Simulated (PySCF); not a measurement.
# PF3 (phosphorus trifluoride): CAM-B3LYP/6-311+G(d,p)

What is the energy change on altering one bond length of PF3 (phosphorus trifluoride) at CAM-B3LYP/6-311+G**? The job is set up through a Python script.

Program for the calculation: PySCF 2.14.0.

3 further runs of the same task are left out: 3 set aside as unsound or not needed. Runs told in other sessions of the task aren't counted.

**The experiment to reproduce.**

From NIST CCCBDB, for the gas: dipole moment 1.03 D.

The runs below are set against these values where they give the same quantity.

### Step 1. The system as given

The species is PF3 (4 atoms), meant as a singlet with charge 0. As SMILES, `FP(F)F`. Geometry: relaxed at PBE0-D4/def2-TZVP.

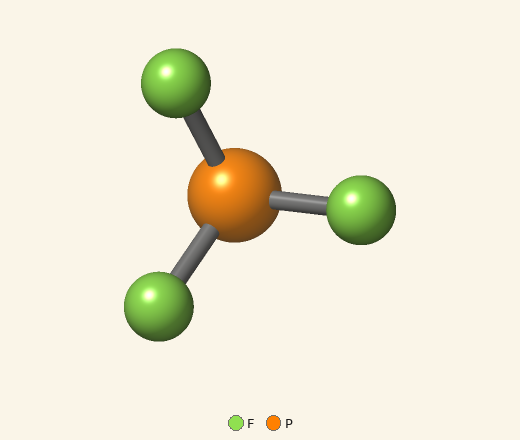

Viewed from a chosen angle; fluorine green, phosphorus orange.

### Step 2. A single-point energy at CAM-B3LYP/6-311+G(d,p)

The input, run.py:

```python
from pyscf import gto, dft

mol = gto.M(
    atom='''
F    0.834400  -0.663200   0.874500
P   -0.297500   0.314600   0.392300
F   -1.061900  -0.696500  -0.536900
F    0.525000   1.045200  -0.730000
''',
    verbose=3,
    basis='6-311+g**',
    max_memory=1860,
)

mf = dft.RKS(mol, xc='cam-b3lyp')
mf.grids.level = 5
mf.conv_tol = 1e-10
mf.kernel()
if not mf.converged:
    mf = mf.newton().run(mf.mo_coeff, mf.mo_occ)

e_tot = mf.e_tot
print('E = %.10f Eh' % e_tot)
```

On the command line:

```bash
$ OMP_NUM_THREADS=1 python run.py
```

What it wrote:

```text
converged SCF energy = -641.01664466999
E = -641.0166446700 Eh
```

It took 17 s on 1 thread of Arm Neoverse V2, shared host; peak memory 0.48 GiB.

### Step 3. The distorted shape at the same level

The input, run.py:

```python
from pyscf import gto, dft

mol = gto.Mole()
mol.atom = '''
F        0.423128      -1.028519       1.435680
P       -0.708772      -0.050719       0.953480
F       -1.473172      -1.061819       0.024280
F        0.525000       1.045200      -0.730000
'''
mol.verbose = 3
mol.basis = '6-311+g**'
mol.max_memory = 1860
mol.spin = 0
mol.build()

mf = dft.RKS(mol, xc='cam-b3lyp')
mf.conv_tol = 1e-10
mf.grids.level = 5
mf.kernel()
if not mf.converged:
    mf = mf.newton().run(mf.mo_coeff, mf.mo_occ)

etot = mf.e_tot
print(f'total energy: {etot:.8f} hartree')
```

On the command line:

```bash
$ OMP_NUM_THREADS=1 python run.py
```

What it wrote:

```text
converged SCF energy = -640.918418649321
total energy: -640.91841865 hartree
```

It took 22 s on 1 thread of Arm Neoverse V2, shared host; peak memory 0.48 GiB.

### Step 4. Outcome

Level: CAM-B3LYP/6-311+G**.

```
                                                         quantity          value
                                        first shape: total energy  -641.01664 Eh
                                       first shape: dipole moment         1.45 D
                                         first shape: HOMO energy      -10.97 eV
                                         first shape: LUMO energy        0.34 eV
                                       first shape: HOMO–LUMO gap       11.31 eV
                                    distorted shape: total energy  -640.91842 Eh
                                   distorted shape: dipole moment         5.30 D
                                     distorted shape: HOMO energy      -10.91 eV
                                     distorted shape: LUMO energy       -3.09 eV
                                   distorted shape: HOMO–LUMO gap        7.82 eV
energy change with the P2–F4 bond stretched from 1.572 to 2.357 Å       2.673 eV
```

With the P2–F4 bond stretched from 1.572 to 2.357 Å the energy rises by 2.67 eV (62 kcal/mol). The first shape isn't relaxed at this level, so the change isn't measured from a minimum. Experiment gives 1.03 D for the dipole moment (NIST CCCBDB), so the computed value is 0.42 D (41 %) too high.
